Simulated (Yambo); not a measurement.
# Excitons in the absorption of KI

KI (space group Fm3̄m, No. 225), with a = 7.066 Å. Yambo solved the Bethe–Salpeter equation on PBE bands, whose empty ones were raised by 2.06 eV, with 3 filled and 4 empty bands. The dashed curve leaves the interaction of electron and hole out. All lines were widened by a Gaussian of 0.39 eV.

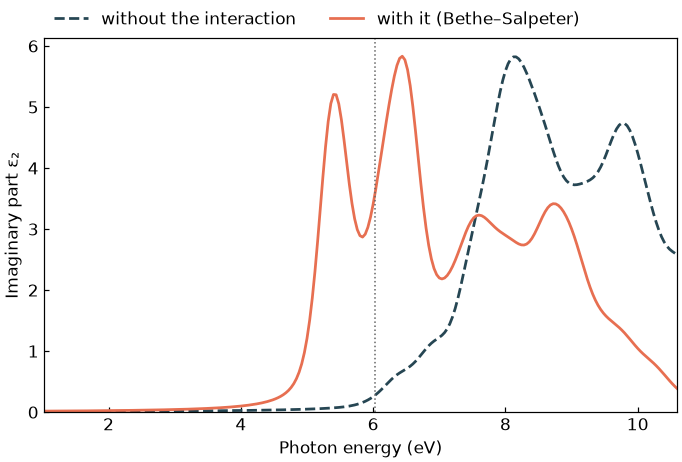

The dotted line marks the smallest vertical gap on the mesh, 6.02 eV. The run's lowest bright exciton lies at 5.40 eV, 0.62 eV below that gap: an electron and a hole bound to each other. The interaction adds strength to the first part of the spectrum. The tallest peak lies at 6.4 eV with the interaction and at 8.2 eV without.

On a mesh of 10 × 10 × 10 k-points a binding energy isn't settled, but the trend is clear. All energies rest on the gap that was put in, which can be off by over 1 eV. Only the bands nearest the gap take part, so both curves lack strength, most of all at high energy. Spin–orbit coupling, sizeable for I, isn't included.

Unless a measurement is named, the values are calculated.

Run time: 5.9 min on 4 MPI ranks of Arm Neoverse V1, shared host (Yambo, BSE, from stored screening, PBE, KI, 2 atoms, k-mesh 10×10×10, cutoff 76 Ry, 4 empty bands). The earlier runs whose files it reads are not counted.
